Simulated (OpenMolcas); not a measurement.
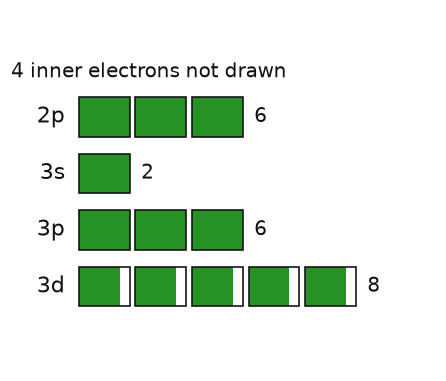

*The outer shells of the leading configuration of the lowest level: a box for each of the 2l + 1 orbitals, shaded by the share of the shell that is filled, with the electron count at the right.*

Ni²⁺: multiconfigurational calculation

System: Ni²⁺, among 4 point charges of −2 e at 1.75 Å, tetrahedron (Td), whose field is part of the energies.
Method: state-averaged CASSCF, active space 8 electrons in the shell 3d, basis ANO-RCC-VDZP, DKH2 scalar Hamiltonian, spin-orbit coupling by RASSI with atomic mean-field integrals (OpenMolcas).

Input:
```
&GATEWAY
Coord
1

Ni 0.0 0.0 0.0
Basis=ANO-RCC-VDZP
Group=NoSym
NoMove
AngMom=0.0 0.0 0.0
AMFI
XField
4 Angstrom 0
1.010363 1.010363 1.010363 -2.000000
1.010363 -1.010363 -1.010363 -2.000000
-1.010363 1.010363 -1.010363 -2.000000
-1.010363 -1.010363 1.010363 -2.000000
&SEWARD
&RASSCF
FileOrb=start.orb
Symmetry=1
Spin=3
nActEl=8 0 0
Inactive=9
Ras2=5
CIRoot=10 10 1
SDav=10
CIMx=300
Iter=120 100
PrWF=0.3
OrbListing=Nothing
MaxOrb=0
>>> COPY $Project.JobIph JOB001
&RASSCF
FileOrb=start.orb
Symmetry=1
Spin=1
nActEl=8 0 0
Inactive=9
Ras2=5
CIRoot=15 15 1
SDav=15
CIMx=300
Iter=120 100
PrWF=0.3
OrbListing=Nothing
MaxOrb=0
>>> COPY $Project.JobIph JOB002
&RASSI
NrOfJobIphs=2 10 15
1 2 3 4 5 6 7 8 9 10
1 2 3 4 5 6 7 8 9 10 11 12 13 14 15
IphNames
JOB001
JOB002
EJob
SpinOrbit
DIPRint=1.0
SOCoupling=1000.0
Subsets=2
Property=9
'ANGMOM' 1 'ANGMOM' 2 'ANGMOM' 3 'MLTPL  1' 1 'MLTPL  1' 2 'MLTPL  1' 3
'AMFI' 1 'AMFI' 2 'AMFI' 3
SOProperty=3
'ANGMOM' 1 'ANGMOM' 2 'ANGMOM' 3
```

The file start.orb holds starting orbitals from an earlier step. A driver script formed the levels outside the program, from RASSI's spin-orbit matrix and the active-space energies, averaged over the components of each term or state.

Launched with:
```bash
OMP_NUM_THREADS=1 MOLCAS_MEM=1689 MOLCAS_PROJECT=a pymolcas a.inp > a.log  # once for each step of the input, in one work folder
```

The program's output (extracts):
```
--- SEWARD ---
Basis set label: NI.ANO-RCC...5S4P2D1F.

      Electronic valence basis set:
      ------------------
      Associated Effective Charge  28.000000 au
      Associated Actual Charge     28.000000 au
      Nuclear Model: Point charge

      Shell  nPrim  nBasis  Cartesian Spherical Contaminant
         s      21       5        X
         p      15       4        X
         d      10       2                 X
         f       6       1                 X
                  Relativistic Douglas-Kroll-Hess integrals:
                    - DKH order of Hamiltonian: 2
                    - DKH order of Properties : 0
                  Atomic mean-field integrals
--- RASSCF ---
Wave function specifications:
      -----------------------------

      Number of closed shell electrons          18
      Number of electrons in active shells       8
      Max number of holes in RAS1 space          0
      Max nr of electrons in RAS3 space          0
      Number of inactive orbitals                9
      Number of active orbitals                  5
      Number of secondary orbitals              20
      Spin quantum number                      1.0
      State symmetry                             1
Orbital specifications:
      -----------------------

      Symmetry species                           1
                                                 a
      Frozen orbitals                            0
      Inactive orbitals                          9
      Active orbitals                            5
      RAS1 orbitals                              0
      RAS2 orbitals                              5
      RAS3 orbitals                              0
      Secondary orbitals                        20
      Deleted orbitals                           0
      Number of basis functions                 34
      Number of CSFs                            10
      Number of root(s) required                10
      Iter CI   SX   CI       RASSCF       Energy    max ROT     max BLB   max BLB  Level Ln srch  Step   QN
          iter iter root      energy       change     param      element    value   shift minimum  type update
 Nr of preliminary CI iterations:   1
      Total energies have been shifted. Add                -1000.00 au
        1   1    7    0  -522.93534861    0.00E+00  -7.70E-02   11  24 1  3.11E-01*  0.24   0.00    SX    NO
        2   1    7    0  -522.98885759   -5.35E-02*  4.82E-02    9  22 1  2.42E-01*  0.51   0.00    SX    NO
        3   1    7    0  -523.01453046   -2.57E-02*  3.50E-02    8  21 1 -1.54E-01*  0.30   0.00    SX    NO
        4   1    7    0  -523.02242062   -7.89E-03*  2.60E-02    8  21 1  1.16E-01*  0.44   0.00    SX    NO
        5   1    7    0  -523.02766808   -5.25E-03* -1.02E-02    9  22 1 -9.04E-02*  0.32   0.59    LS   YES
        6   1    6    0  -523.03303952   -5.37E-03* -5.56E-03   10  19 1  9.91E-03*  0.37   1.06    QN   YES
        7   1    6    0  -523.03334817   -3.09E-04* -5.36E-03   13  18 1  5.47E-03*  0.37   1.98    LS   YES
        8   1    6    0  -523.03344832   -1.00E-04*  1.18E-03    8  21 1  4.51E-03*  0.37   1.02    QN   YES
        9   1    5    0  -523.03346403   -1.57E-05*  1.27E-04   10  23 1 -5.48E-04*  0.37   1.12    QN   YES
       10   1    5    0  -523.03346444   -4.15E-07* -6.16E-05   12  25 1  1.91E-04*  0.37   1.20    QN   YES
       11   1    5    0  -523.03346448   -3.48E-08* -1.30E-05   12  25 1  4.63E-05   0.37   1.18    QN   YES
       12   1    3    0  -523.03346448   -1.70E-09  -7.91E-07    7  20 1 -6.67E-06   0.37   1.07    QN   YES
      Convergence after 12 iterations
       13   1    3    0  -523.03346448   -2.23E-11  -7.91E-07   13  21 1  5.91E-07   0.37   1.07    QN   YES
      Natural orbitals and occupation numbers for root  1
      sym 1:   2.000000   1.863741   1.863741   1.136259   1.136259
      Natural orbitals and occupation numbers for root  2
      sym 1:   1.839349   1.160651   2.000000   1.160651   1.839349
      Natural orbitals and occupation numbers for root  3
      sym 1:   1.140267   1.140267   2.000000   1.859733   1.859733
::    RASSCF root number  1 Total energy:  -1523.06546446
::    RASSCF root number  2 Total energy:  -1523.06546446
::    RASSCF root number  3 Total energy:  -1523.06546446
::    RASSCF root number  4 Total energy:  -1523.05753010
::    RASSCF root number  5 Total energy:  -1523.05753010
::    RASSCF root number  6 Total energy:  -1523.05753010
::    RASSCF root number  7 Total energy:  -1523.04797417
::    RASSCF root number  8 Total energy:  -1522.97256230
::    RASSCF root number  9 Total energy:  -1522.97256230
::    RASSCF root number 10 Total energy:  -1522.97256230
--- RASSCF ---
Wave function specifications:
      -----------------------------

      Number of closed shell electrons          18
      Number of electrons in active shells       8
      Max number of holes in RAS1 space          0
      Max nr of electrons in RAS3 space          0
      Number of inactive orbitals                9
      Number of active orbitals                  5
      Number of secondary orbitals              20
      Spin quantum number                      0.0
      State symmetry                             1
Orbital specifications:
      -----------------------

      Symmetry species                           1
                                                 a
      Frozen orbitals                            0
      Inactive orbitals                          9
      Active orbitals                            5
      RAS1 orbitals                              0
      RAS2 orbitals                              5
      RAS3 orbitals                              0
      Secondary orbitals                        20
      Deleted orbitals                           0
      Number of basis functions                 34
      Number of CSFs                            15
      Number of root(s) required                15
      Iter CI   SX   CI       RASSCF       Energy    max ROT     max BLB   max BLB  Level Ln srch  Step   QN
          iter iter root      energy       change     param      element    value   shift minimum  type update
 Nr of preliminary CI iterations:   1
      Total energies have been shifted. Add                -1000.00 au
        1   1    6    0  -522.94975310    0.00E+00  -3.02E-03   12  25 1 -1.12E-02*  0.37   0.00    SX    NO
        2   1    6    0  -522.94984444   -9.13E-05*  1.77E-03    9  20 1 -1.06E-02*  0.36   0.00    SX    NO
        3   1    6    0  -522.94986723   -2.28E-05*  1.50E-03    9  20 1  6.10E-03*  0.37   0.00    SX    NO
        4   1    6    0  -522.94987975   -1.25E-05* -1.21E-03    9  20 1 -5.44E-03*  0.36   0.00    SX    NO
        5   1    6    0  -522.94988731   -7.55E-06* -5.36E-04    9  20 1  4.19E-03*  0.37   0.56    LS   YES
        6   1    5    0  -522.94990039   -1.31E-05*  7.08E-05   11  17 1  1.22E-04*  0.36   1.00    QN   YES
        7   1    5    0  -522.94990046   -7.82E-08*  7.62E-05   11  17 1  6.49E-05   0.36   2.08    LS   YES
        8   1    4    0  -522.94990049   -2.87E-08*  7.16E-06   12  25 1  3.01E-05   0.36   1.00    QN   YES
        9   1    4    0  -522.94990049   -1.35E-09   2.40E-06    9  20 1  9.57E-06   0.36   1.32    QN   YES
      Convergence after  9 iterations
       10   1    4    0  -522.94990049   -9.89E-11   2.40E-06   11  24 1 -4.03E-07   0.36   1.32    QN   YES
      Natural orbitals and occupation numbers for root  1
      sym 1:   1.358234   1.354818   1.999983   1.647183   1.639782
      Natural orbitals and occupation numbers for root  2
      sym 1:   1.352149   1.360886   1.999892   1.653002   1.634071
      Natural orbitals and occupation numbers for root  3
      sym 1:   1.544238   1.455708   1.544747   1.455306   2.000000
::    RASSCF root number  1 Total energy:  -1522.99012610
::    RASSCF root number  2 Total energy:  -1522.99012610
::    RASSCF root number  3 Total energy:  -1522.99012610
::    RASSCF root number  4 Total energy:  -1522.98746196
::    RASSCF root number  5 Total energy:  -1522.98746196
::    RASSCF root number  6 Total energy:  -1522.95013826
::    RASSCF root number  7 Total energy:  -1522.95013826
::    RASSCF root number  8 Total energy:  -1522.95013826
::    RASSCF root number  9 Total energy:  -1522.94562706
::    RASSCF root number 10 Total energy:  -1522.94562706
::    RASSCF root number 11 Total energy:  -1522.94562706
::    RASSCF root number 12 Total energy:  -1522.94471916
::    RASSCF root number 13 Total energy:  -1522.94471916
::    RASSCF root number 14 Total energy:  -1522.94395833
::    RASSCF root number 15 Total energy:  -1522.78251260
--- RASSI ---
SPIN-FREE ENERGIES:
  (Shifted by EMIN (a.u.) =      -1523.0654644641)

 SF State       Relative EMIN(au)   Rel lowest level(eV)    D:o, cm**(-1)      L_eff

     1             0.0000000000        0.0000000000              0.0000         3.0
     2             0.0000000000        0.0000000000              0.0000         3.0
     3             0.0000000000        0.0000000000              0.0000         3.0
     4             0.0079343628        0.2159050102           1741.3913         3.0
     5             0.0079343628        0.2159050102           1741.3913         3.0
     6             0.0079343628        0.2159050102           1741.3913         3.0
     7             0.0174902948        0.4759351673           3838.6760         3.0
    11             0.0753383639        2.0500613196          16534.8596         2.0
    12             0.0753383639        2.0500613196          16534.8596         2.0
    13             0.0753383639        2.0500613196          16534.8596         2.0
    14             0.0780025089        2.1225563973          17119.5719         2.1
    15             0.0780025089        2.1225563973          17119.5719         2.1
    10             0.0929021623        2.5279966222          20389.6678         1.0
     8             0.0929021623        2.5279966222          20389.6678         1.0
     9             0.0929021623        2.5279966222          20389.6678         1.0
    16             0.1153262012        3.1381858057          25311.1755         3.9
    17             0.1153262012        3.1381858057          25311.1755         3.9
    18             0.1153262012        3.1381858057          25311.1755         3.9
    19             0.1198374083        3.2609420051          26301.2710         4.0
    20             0.1198374083        3.2609420051          26301.2710         4.0
    21             0.1198374083        3.2609420051          26301.2710         4.0
    22             0.1207453071        3.2856471887          26500.5318         3.9
    23             0.1207453071        3.2856471887          26500.5318         3.9
    24             0.1215061390        3.3063504791          26667.5151         4.0
    25             0.2829518677        7.6995125604          62100.7569         0.1
     Dipole printing threshold changed to   1.00000000E+00

++ Dipole transition strengths (spin-free states):
   -----------------------------------------------
     for osc. strength at least  1.00000000E+00

  ( Max oscillator strength is only    7.9347623052783975E-006 )
--
Eigenvalues of complex Hamiltonian:
   -----------------------------------
  (Shifted by EMIN (a.u.) =      -1523.0654644641)

 SO State       Relative EMIN(au)   Rel lowest level(eV)    D:o, cm**(-1)     J-value

     1            -0.0046994244        0.0000000000              0.0000         3.2
     2            -0.0032470923        0.0395199681            318.7500         3.5
     3            -0.0032470923        0.0395199681            318.7500         2.3
     4            -0.0032470923        0.0395199681            318.7500         3.3
     5            -0.0011013613        0.0979082847            789.6836         3.1
     6            -0.0011013613        0.0979082847            789.6836         2.9
     7             0.0008916706        0.1521414446           1227.1035         2.8
     8             0.0008916706        0.1521414446           1227.1035         2.6
     9             0.0008916706        0.1521414446           1227.1035         2.6
    10             0.0079869498        0.3452138267           2784.3373         2.6
    11             0.0079869498        0.3452138267           2784.3373         2.5
    12             0.0079869498        0.3452138267           2784.3373         2.5
    13             0.0080212089        0.3461460657           2791.8563         2.6
    14             0.0080212089        0.3461460657           2791.8563         2.3
    15             0.0080212089        0.3461460657           2791.8563         2.5
    16             0.0094746963        0.3856974722           3110.8599         2.4
    17             0.0101945116        0.4052846455           3268.8411         2.0
    18             0.0101945116        0.4052846455           3268.8411         1.7
    19             0.0191473055        0.6489025775           5233.7523         2.1
    20             0.0191473055        0.6489025775           5233.7523         1.9
    21             0.0191473055        0.6489025775           5233.7523         2.1
    22             0.0746159368        2.1582809267          17407.7096         1.1
    23             0.0746159368        2.1582809267          17407.7096         1.8
    24             0.0746159368        2.1582809267          17407.7096         1.8
    25             0.0768703034        2.2196253674          17902.4859         1.2
    26             0.0768703034        2.2196253674          17902.4859         2.0
    27             0.0924628384        2.6439198614          21324.6518         1.8
    28             0.0924628384        2.6439198615          21324.6518         1.0
    29             0.0924628384        2.6439198614          21324.6518         1.8
    30             0.0927487046        2.6516986765          21387.3922         1.3
    31             0.0927487046        2.6516986765          21387.3922         1.8
    32             0.0944435069        2.6978165952          21759.3583         0.6
    33             0.0944435069        2.6978165952          21759.3583         1.0
    34             0.0944435069        2.6978165952          21759.3583         0.6
    35             0.0956767603        2.7313751309          22030.0261         0.0
    36             0.1154270175        3.2688070073          26364.7065         3.5
    37             0.1154270175        3.2688070073          26364.7065         2.9
    38             0.1154270175        3.2688070073          26364.7065         2.9
    39             0.1199159765        3.3909578040          27349.9192         3.7
    40             0.1199159765        3.3909578040          27349.9192         3.7
    41             0.1199159765        3.3909578040          27349.9192         1.5
Weights of the five most important spin-orbit-free states for each spin-orbit state.

 SO State  Total energy (au)           Spin-free states, spin, and weights
 -------------------------------------------------------------------------------------------------------
    1        -0.004699       3 1.0  0.3331    2 1.0  0.3331    1 1.0  0.3331   24 0.0  0.0006    9 1.0  0.0000
    2        -0.003247       2 1.0  0.4481    3 1.0  0.4361    5 1.0  0.0377    1 1.0  0.0366    4 1.0  0.0306
    3        -0.003247       1 1.0  0.4350    3 1.0  0.3722    2 1.0  0.1135    5 1.0  0.0366    6 1.0  0.0338
    4        -0.003247       1 1.0  0.4491    2 1.0  0.3592    3 1.0  0.1124    4 1.0  0.0399    6 1.0  0.0345
    5        -0.001101       3 1.0  0.4493    2 1.0  0.1790    6 1.0  0.1504    4 1.0  0.1115    1 1.0  0.0880
    6        -0.001101       1 1.0  0.3895    2 1.0  0.2985    5 1.0  0.1677    4 1.0  0.0769    6 1.0  0.0380
    7         0.000892       3 1.0  0.4030    1 1.0  0.3965    5 1.0  0.0701    6 1.0  0.0645    4 1.0  0.0315
    8         0.000892       3 1.0  0.4090    2 1.0  0.4030    5 1.0  0.0827    4 1.0  0.0629    6 1.0  0.0204
    9         0.000892       1 1.0  0.4154    2 1.0  0.3966    6 1.0  0.0812    4 1.0  0.0716    5 1.0  0.0132
   10         0.007987       6 1.0  0.3317    5 1.0  0.2288    7 1.0  0.1405    4 1.0  0.1221    1 1.0  0.0799
   11         0.007987       5 1.0  0.3171    4 1.0  0.2939    7 1.0  0.1405    2 1.0  0.0849    3 1.0  0.0802
   12         0.007987       6 1.0  0.2794    4 1.0  0.2666    7 1.0  0.1405    5 1.0  0.1366    1 1.0  0.0851
```

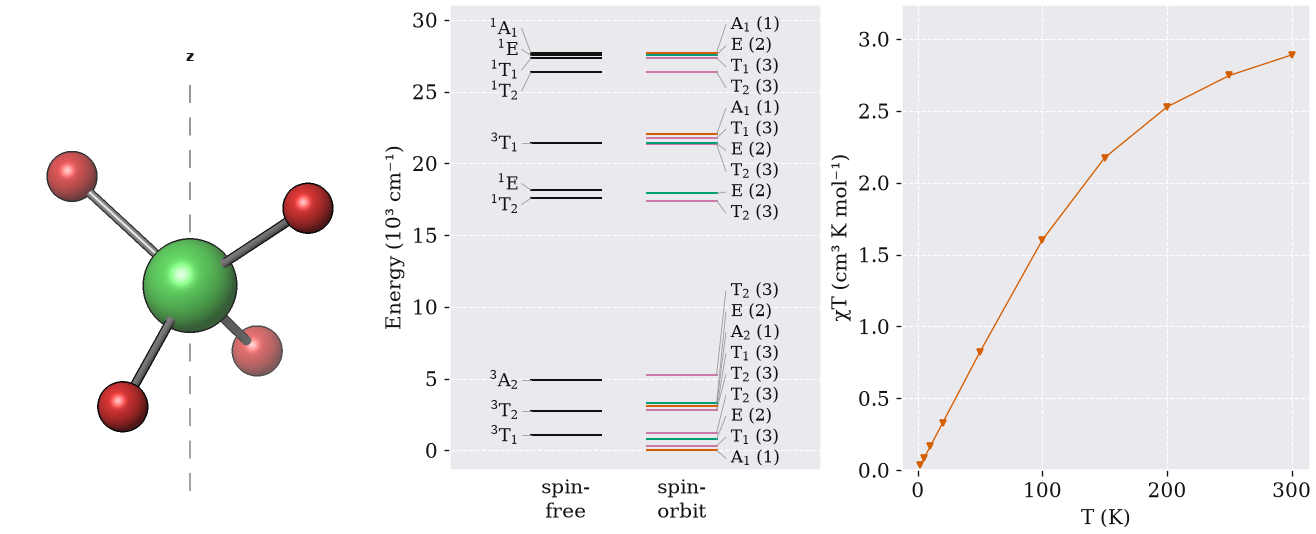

*Ni²⁺ (3d⁸) among 4 point charges of −2 e at 1.75 Å, arranged as: tetrahedron (Td), with its levels and susceptibility. Labels give the representation in O, Td, D4 or D3 as the site allows (double group for half-integer spin) where it could be assigned and, in brackets, the degeneracy; spin-free states, where drawn, share the zero of the spin-orbit levels. Powder susceptibility by Van Vleck's formula.*

The ground level is A₁, non-degenerate, 100 % from states of spin multiplicity 3. The next level lies at 319 cm⁻¹ (T₁). The lowest spin-free state is ³T₁, from the free-ion F term; of the same spin there follow at 1,740 cm⁻¹ (³T₂), 3,840 cm⁻¹ (³A₂) and 20,400 cm⁻¹ (³T₁) above it. A ligand-field fit to the spin-free states gives |10Dq| = 2,070 cm⁻¹, B = 1,270 and C = 4,690 cm⁻¹ (rms misfit 60 cm⁻¹). χT is 0.0330 cm³ K mol⁻¹ at 2 K and 2.89 at 300 K, an effective moment of 4.81 μB.

Summary:

- outcome: converged
- energy of the lowest spin-free term: −1523.06546 hartree
- energy of the lowest spin-orbit level: −1523.07016 hartree
- largest spread among components of a term: 0.0 cm⁻¹
- hardware: 1 thread of Arm Neoverse V1, 24 GiB of memory available, shared host
- wall time: 5.8 s

Notes:

Without dynamic correlation the splittings between terms come out too large, often by 20 to 50 %. Limits: point charges lack covalency, field too small at true ligand charges.
